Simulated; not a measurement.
# Bands by layer and vacuum level of monolayer CuSi2P3, part 4 of 4

How far below the vacuum do the levels of monolayer CuSi2P3 lie, and where along the normal do they sit?

DFT, PBEsol, plane-wave PAW, default files, scalar-relativistic (the session's first sound run).

So far, work function, upper face (eV): step 3 (relaxing the atoms) 4.45.

## (4) Bands by layer (continued)

Window up to 2.7 eV. Shell moments, by row:

```
element  shell  occupied states an atom  centre of occupied part (eV)  rms width of occupied part (eV)  centre up to the window's top (eV)  rms width up to the window's top (eV)
      P     3s                    1.518                        -9.947                            3.408                              -8.769                                  4.763
      P     3p                    3.717                        -4.185                            2.501                              -3.251                                  3.146
     Cu     4s                   0.6874                         -7.19                            3.949                              -5.787                                  4.937
     Cu    4p*                   0.4904                        -3.527                            2.525                              0.2699                                  2.843
     Cu     3d                    9.688                        -3.667                            1.366                               -3.58                                    1.5
     Si     3s                    1.204                        -9.327                            3.236                              -6.668                                   5.48
     Si     3p                    2.503                        -6.093                            3.418                              -3.938                                  4.549
```

The spectra weight each projected shell by its atomic cross section (Dirac–Hartree–Slater) and angular factor, for linear light with the analyser at 0° from the polarisation. Broadening, on top of any smearing of the DOS itself: a Gaussian of 0.35 eV and a Lorentzian of 0.05 eV plus 0.05 times the binding energy (full widths), Fermi edge at 77 K. Each atom is damped by exp[−depth/(λ cos θ)], θ = 45° from the normal, λ from the universal curve. Curves are cut 10 eV under the photon energy, above any shell that the free atom's threshold puts out of reach, or at the lower edge of the window: 11.2 eV at 21.2 eV, 16.1 eV at 100 eV, 16.1 eV at 1486.7 eV, 16.1 eV at 2150 eV and 16.1 eV at 8047.8 eV. A star in tables and legends marks shells that hold the states left over by the projection (1.4 % of the filled ones), a stand-in for orbitals that the files don't project on. Dipole terms alone, which is rough above 3 keV; no background, satellites or final-state effects.

Share of each shell in the spectrum's area (%), by photon energy:

| shell | 21.2 eV | 100 eV | 1486.7 eV | 2150 eV | 8047.8 eV |
| --- | --- | --- | --- | --- | --- |
| P 3s | 2.2 | 6.0 | 27.9 | 37.3 | 61.2 |
| P 3p | 53.7 | 13.1 | 10.1 | 8.9 | 3.1 |
| Cu 4s | 0.2 | 0.2 | 1.8 | 2.7 | 7.0 |
| Cu 3d | 36.0 | 75.0 | 47.3 | 35.2 | 6.3 |
| Si 3s | 2.5 | 2.1 | 10.3 | 13.7 | 21.5 |
| Si 3p | 4.8 | 3.5 | 2.4 | 2.0 | 0.7 |

Regions along c: top from 12.2 to 18.2 Å, middle from 10.2 to 11.5 Å, bottom from 3.5 to 9.5 Å.

States with weight above 0.08 nearest the zero at X of the zone, within the window kept, -8.0 to 3.0 eV (levels that the program groups as degenerate share a row):

```csv
E (eV),"weight, total","weight, top","weight, middle","weight, bottom"
-2.39,1.00,0.42,0.06,0.41
-2.21,1.00,0.47,0.07,0.30
-1.94,1.00,0.34,0.09,0.49
-1.89,1.00,0.65,0.12,0.09
-1.53,1.00,0.36,0.18,0.33
0.16,1.00,0.43,0.18,0.15
1.73,1.00,0.27,0.12,0.40
2.00,1.00,0.20,0.11,0.51
2.36,1.00,0.22,0.08,0.53
2.52,1.00,0.20,0.15,0.51
```

States with weight above 0.08 nearest the zero at Γ of the zone, within the window kept, -8.0 to 3.0 eV (levels that the program groups as degenerate share a row):

```csv
E (eV),"weight, total","weight, top","weight, middle","weight, bottom"
-1.68,1.00,0.20,0.14,0.47
-1.17,1.00,0.75,0.11,0.04
-0.97,1.00,0.22,0.42,0.10
-0.09,1.00,0.11,0.50,0.11
0.23,1.00,0.10,0.21,0.53
0.42,1.00,0.85,0.06,0.02
0.74,1.00,0.26,0.10,0.54
0.75,1.00,0.33,0.12,0.42
0.89,1.00,0.49,0.06,0.37
1.36,1.00,0.39,0.24,0.25
```

States with weight above 0.08 nearest the zero at Y of the zone, within the window kept, -8.0 to 3.0 eV (levels that the program groups as degenerate share a row):

```
E (eV)  weight, total  weight, top  weight, middle  weight, bottom
 -2.35           1.00         0.57            0.13            0.18
 -1.88           1.00         0.21            0.11            0.48
 -1.38           1.00         0.36            0.15            0.29
 -0.42           1.00         0.18            0.48            0.07
 -0.12           1.00         0.86            0.08            0.02
  0.58           1.00         0.14            0.28            0.42
  0.68           1.00         0.34            0.15            0.33
  0.99           1.00         0.84            0.04            0.06
  1.18           1.00         0.15            0.18            0.57
  1.37           1.00         0.31            0.08            0.53
```

States with weight above 0.08 nearest the zero at S of the zone, within the window kept, -8.0 to 3.0 eV (levels that the program groups as degenerate share a row):

```csv
E (eV),"weight, total","weight, top","weight, middle","weight, bottom"
-1.89,1.00,0.37,0.10,0.45
-1.53,1.00,0.38,0.21,0.23
-1.00,1.00,0.56,0.21,0.08
-0.33,1.00,0.35,0.23,0.11
0.16,1.00,0.03,0.05,0.87
0.19,1.00,0.06,0.05,0.84
1.17,1.00,0.26,0.17,0.38
1.32,1.00,0.33,0.15,0.37
1.88,1.00,0.42,0.27,0.14
1.93,1.00,0.42,0.35,0.10
```

The largest force component on a free atom is 0.092 eV/Å. The relaxation held a dispersion term that this run leaves out, so the two needn't agree; the term doesn't enter the levels. The work function differs by 0.03 eV from that of the relaxation's coarser mesh, a measure of the mesh error. At the Fermi level the DOS is 1.86 states/eV a cell, and on the broadened curves P 3p holds 45 % of the total there.

## (5) With LDA

This step: DFT, LDA, plane-wave PAW, default files, scalar-relativistic.

The run is repeated with LDA on the same cell, to see how much the levels hang on the functional.

input.yaml

```yaml
crystal:
  lattice:
    - [3.63834, 0.0, 0.0]
    - [0.0, 6.441671686, 0.0]
    - [0.0, 0.0, 21.731289717]
  atoms:
    - { symbol: P, position: [0.5, 0.5542220994, 0.6508200581] }
    - { symbol: Cu, position: [0.5, 0.8833909722, 0.6313128795] }
    - { symbol: P, position: [0.0, 0.0613446408, 0.6233002126] }
    - { symbol: Si, position: [0.0, 0.4025865786, 0.6106665738] }
    - { symbol: Cu, position: [0.5, 0.528590349, 0.5376588132] }
    - { symbol: Si, position: [0.0, 0.0208032015, 0.5219654226] }
    - { symbol: P, position: [0.0, 0.6886499256, 0.4961456025] }
    - { symbol: P, position: [0.5, 0.2109014027, 0.4918658179] }
    - { symbol: Si, position: [0.0, 0.7068567447, 0.3938804272] }
    - { symbol: Si, position: [0.5, 0.2061907834, 0.3889088129] }
    - { symbol: P, position: [0.5, 0.8708456121, 0.3492079463] }
    - { symbol: P, position: [0.0, 0.378326844, 0.3479652414] }
kpoints:
  mp_grid: { grid: [10, 6, 1] }
scf:
  occupations: { method: fermi_dirac, width: 0.05 }
  n_extra_bands: 11
hamiltonian:
  xc: lda
  pseudopotentials: { kind: paw }
output:
  forces: true
  write_potential: true
  volumetric_format: []
  eigenstates:
    kpoints:
      - [0.5, 0.0, 0.0]
      - [0.45833333, 0.0, 0.0]
      - [0.41666667, 0.0, 0.0]
      - [0.375, 0.0, 0.0]
      - [0.33333333, 0.0, 0.0]
      - [0.29166667, 0.0, 0.0]
      # [... 28 more points ...]
      - [0.5, 0.16666667, 0.0]
      - [0.5, 0.08333333, 0.0]
    e_range: [-8.0, 4.0]
    unfold:
      supercell_matrix: [[1, 0, 0], [0, 1, 0], [0, 0, 1]]
      layers:
        axis: 3
        edges: [0.161058, 0.437696, 0.469732, 0.530268, 0.562304, 0.838942]
efield:
  axis: 3
  dipole_correction: true
```

Started as:

```
$ dft run input.yaml --threads 4 --pin off --max-ram 8192MiB --backend cpu --events-out ev --progress --plain --runs-dir out
```

Numbers of over 12 decimals in the logs are rounded to 6 here.

Log:

```text
[...]
Crystal: 12 atoms, lattice volume = 509.316 Å³
Basis set: ecut = 420 eV, 9933 PW (Γ)
Bands: 53, of which v1, the nominal top of the filled ones, is band 42 counted from 1 (41 counted from 0)
Symmetry: 2 space group operations
[...]
k-points: 24 of 60 (time reversal used)
[...]
SCF iter   1: F=—  HF=-19902.544522 eV  |F-HF|=—  |Δ(HF+E_count)|=         —  Δρ=5.12e-3  dr2=2.50e-1  ethr=1.77e-3  p=0.016 e·Å  D=5.60e-3 V/Å  ΔV_dip=-0.12 eV  dr2_dipole=3.57e-2  V_vac-E_F(+/−)=4.87/5.00 eV  ⟨swp⟩=10.7  Hψ=7450  notcnv=0  defer=30
[...]
SCF iter  10: F=-19902.499275 eV  HF=-19902.499274 eV  |F-HF|=3.70e-7  |Δ(HF+E_count)|=   1.17e-6  Δρ=2.46e-6  dr2=3.35e-8  ethr=1.19e-10  p=0.042 e·Å  D=1.50e-2 V/Å  ΔV_dip=-0.33 eV  dr2_dipole=1.46e-9  V_vac-E_F(+/−)=4.66/4.99 eV  ⟨swp⟩=21.8  Hψ=11890  notcnv=0
SCF 1 converged in 10 iterations: F = -19902.499275 eV  dr2 = 3.35e-8
[...]
WARN: The output density's exchange-correlation potential varies sharply where the density is thin. Do not read a vacuum level from v_tot or v_xc, or from such a field of the output density. On a cell that repeats whose density bears no net charge and no dipole along the vacuum's axis use v_es (v_loc + v_h of the components); under efield.dipole_correction with no amplitude use v_es + v_field, which holds any externa [...]
SCF converged after 10 iterations
Free energy (F): -19902.499275 eV
[...]
Internal energy: -19902.483868 eV  (E = F + TS)
E sigma→0 (E₀):  -19902.491572 eV
Entropy (-TS):   -0.015406 eV (-1.284 meV/atom)
Fermi energy:    0.683948 eV
Dipole field:    D = 0.014928 V/Å  (p = 0.042018 e·Å, saw-weighted, corrected)
Work function:   Φ+ = 4.6648 eV   Φ− = 4.9892 eV
[...]
--- Forces (eV/Å), atoms counted from 1 ---
  atom   1  P     -0.00000000     0.13714866    -0.17813537
  atom   2  Cu     0.00000000    -0.01596979     0.05845299
  atom   3  P     -0.00000000    -0.10089406    -0.06767060
  atom   4  Si     0.00000000    -0.00257164     0.10080860
  atom   5  Cu    -0.00000000    -0.02186079     0.00338506
  atom   6  Si     0.00000000    -0.00297254     0.06327321
  atom   7  P     -0.00000000    -0.00808864     0.02207309
  atom   8  P     -0.00000000     0.02799311    -0.00378423
  atom   9  Si     0.00000000    -0.01074523    -0.04643923
  atom  10  Si     0.00000000     0.00533006    -0.04329069
  atom  11  P     -0.00000000     0.00328696     0.03425564
  atom  12  P     -0.00000000    -0.01065990     0.05715415
  max |Σ_I F_I| component: 8.26e-5 eV/Å
--- Band table (eV; the first three rows and the last of 24) ---
  k-point 0: bands = [... 38 lower, -0.4813, -0.2774, 0.6140, 0.9128, 1.1096, 1.3944, 1.4295, 1.5432, ... 7 higher]
  k-point 1: bands = [... 38 lower, -0.8232, -0.4432, 0.5065, 0.9645, 0.9846, 1.3830, 1.6068, 1.8161, ... 7 higher]
  k-point 2: bands = [... 38 lower, -1.1327, -0.6421, 0.3322, 0.7219, 1.0588, 1.5608, 1.6089, 1.8185, ... 7 higher]
  k-point 23: bands = [... 38 lower, -1.3700, -1.1959, -0.8305, -0.3047, 0.3503, 0.8423, 0.8690, 1.8433, ... 7 higher]
```

Elapsed: 50 s, on 4 threads of Arm Neoverse V2, shared host; peak memory 1.4 GiB; 3.3 min of CPU time.

This step gave:

```
free energy               : -19902.4993 eV
energy at zero smearing   : -19902.4916 eV
smearing term TS          : 0.01541 eV
Fermi energy              : 0.6839 eV
work function, upper face : 4.664 eV
work function, lower face : 4.989 eV
```

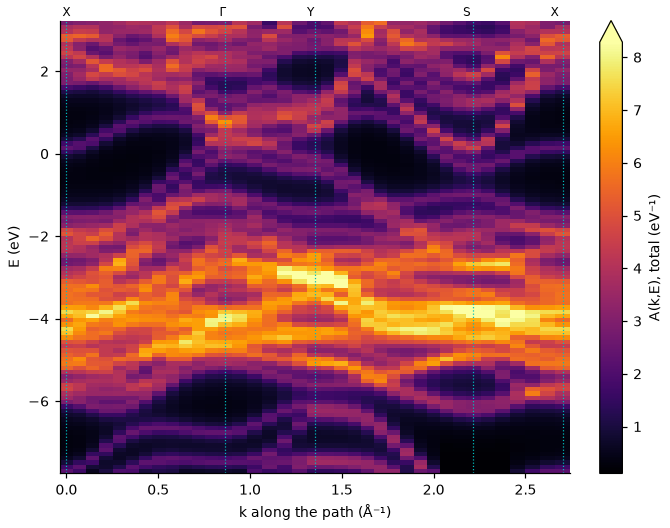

A(k,E), total over k along the path and E. Zero: Fermi level.

Peaks of A(k,E) at the labelled points: for each region the eleven nearest the zero at most, each over 6 % of that point's highest, and the highest may be left out; weight and spread sum the levels within three half widths or 0.3 eV, so near peaks share levels. Peaks of the spectral function, the first 40 of 169 rows:

| point | weight on | E (eV) | A (1/eV) | weight near the peak | rms spread of levels (eV) |
| --- | --- | --- | --- | --- | --- |
| X | total | -3.54 | 5.741 | 6 | 0.251 |
| X | total | -3.38 | 5.724 | 5 | 0.241 |
| X | total | -3.22 | 5.693 | 5 | 0.246 |
| X | total | -2.22 | 4.311 | 4 | 0.211 |
| X | total | -1.92 | 5.289 | 4 | 0.244 |
| X | total | -1.54 | 3.077 | 3 | 0.183 |
| X | total | 0.16 | 2.309 | 1 | 0 |
| X | total | 1.76 | 3.029 | 2 | 0.139 |
| X | total | 2 | 3.386 | 3 | 0.258 |
| X | total | 2.46 | 4.644 | 4 | 0.199 |
| X | total | 2.82 | 5.608 | 4 | 0.209 |
| X | top | -4.3 | 3.615 | 2.264 | 0.168 |
| X | top | -3.86 | 2.729 | 1.988 | 0.219 |
| X | top | -3.14 | 4.057 | 3.304 | 0.208 |
| X | top | -2.22 | 2.112 | 1.866 | 0.211 |
| X | top | -1.9 | 2.465 | 1.795 | 0.235 |
| X | top | -1.54 | 1.211 | 1.276 | 0.169 |
| X | top | 0.16 | 0.985 | 0.432 | 0 |
| X | top | 1.74 | 0.767 | 0.465 | 0.137 |
| X | top | 2 | 0.748 | 0.686 | 0.264 |
| X | top | 2.46 | 1.029 | 1.035 | 0.196 |
| X | top | 2.82 | 1.625 | 1.029 | 0.185 |
| X | middle | -4.46 | 1.363 | 1.109 | 0.222 |
| X | middle | -4.28 | 1.35 | 1.173 | 0.244 |
| X | middle | -3.84 | 1.446 | 1.163 | 0.238 |
| X | middle | -1.9 | 0.559 | 0.459 | 0.249 |
| X | middle | -1.52 | 0.479 | 0.385 | 0.192 |
| X | middle | 0.16 | 0.4 | 0.177 | 0 |
| X | middle | 1.76 | 0.355 | 0.225 | 0.138 |
| X | middle | 2 | 0.391 | 0.308 | 0.249 |
| X | middle | 2.5 | 0.618 | 0.573 | 0.185 |
| X | middle | 2.82 | 1.017 | 0.86 | 0.211 |
| X | middle | 3.08 | 1.013 | 0.718 | 0.136 |
| X | bottom | -4.5 | 1 | 0.939 | 0.255 |
| X | bottom | -3.84 | 0.594 | 0.517 | 0.277 |
| X | bottom | -3.56 | 0.661 | 0.433 | 0.198 |
| X | bottom | -2.36 | 1.284 | 1.207 | 0.208 |
| X | bottom | -1.92 | 1.685 | 1.25 | 0.241 |
| X | bottom | -1.54 | 0.989 | 0.998 | 0.193 |
| X | bottom | 0.16 | 0.38 | 0.149 | 0 |

From the Fermi level. Table of planar mean, electrostatic potential by z:

| z (Å) | planar mean, electrostatic potential (eV) |
| --- | --- |
| 0 | 4.83 |
| 2 | 4.99 |
| 4 | 4.99 |
| 6 | 4.51 |
| 8 | -12.3 |
| 10 | -0.777 |
| 12 | -4.59 |
| 14 | -12.2 |
| 16 | 4.55 |
| 18 | 4.66 |
| 20 | 4.66 |

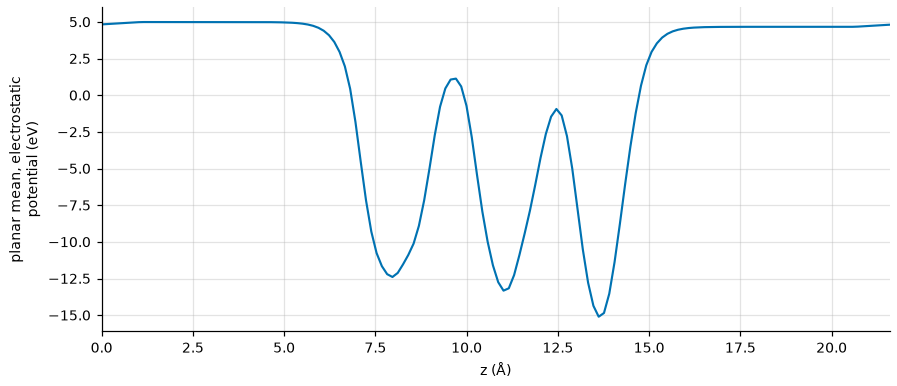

Planar mean, electrostatic potential against z.

Levels are drawn here with a half width of 0.15 eV, so heights of A(k,E) don't compare between steps with other widths.

Side by side:

```csv
quantity,this run,base run,difference
"work function, upper face (eV)",4.6644,4.4803,0.184
"work function, lower face (eV)",4.9895,4.8157,0.174
```

The two runs differ clearly in the work function, upper face: 4.66 eV against 4.48 eV.

## (6) Outcome

| Property | Result |
| --- | --- |
| work function | 4.48 eV (other face 4.82 eV) |
| Cu 3d centre of the filled part above −10 eV, from the plotted curve, layer 1 | -3.22 eV |

In words: The Fermi level of monolayer CuSi2P3 lies 4.48 eV (other face 4.82 eV) below the vacuum. At 21.2 eV the valence spectrum has its highest listed peaks within 10.8 eV at 2.8 eV (Cu 3d) and 4.1 eV (mixed, Cu 3d leading). At 1486.7 eV the valence spectrum has its highest listed peaks within 15.7 eV at 3.0 eV (Cu 3d), 3.8 eV (Cu 3d), 7.8 eV (mixed, Si 3s leading) and 11.2 eV (P 3s). The shell named is the one with most of the intensity, cross sections included, not always the one with most states there. In the main run, from 1486.7 eV towards hard X-rays the P 3s share grows by 33 points, as its cross section falls more slowly with photon energy than those of the shells it gains on. With LDA, the work function moves from 4.48 to 4.66 eV. The structure comes from a computed Materials Project entry, not from a measurement. The in-plane lattice is the parent's, not this functional's own.

[Logs are printed without paths, hosts, clocks, repeated set-up lines and the standing remarks that a program may print on its own settings, such as how far it seeks lower states.]

[Hosts, paths, dates, database ids (printed as entryN), source tags and the programs' standing remarks are cut or masked in the printed files.]

[Maps of the electrostatic potential energy from the program leave out the sawtooth potential of an applied field or a dipole correction, so their vacuum need not be flat; work functions include it.]
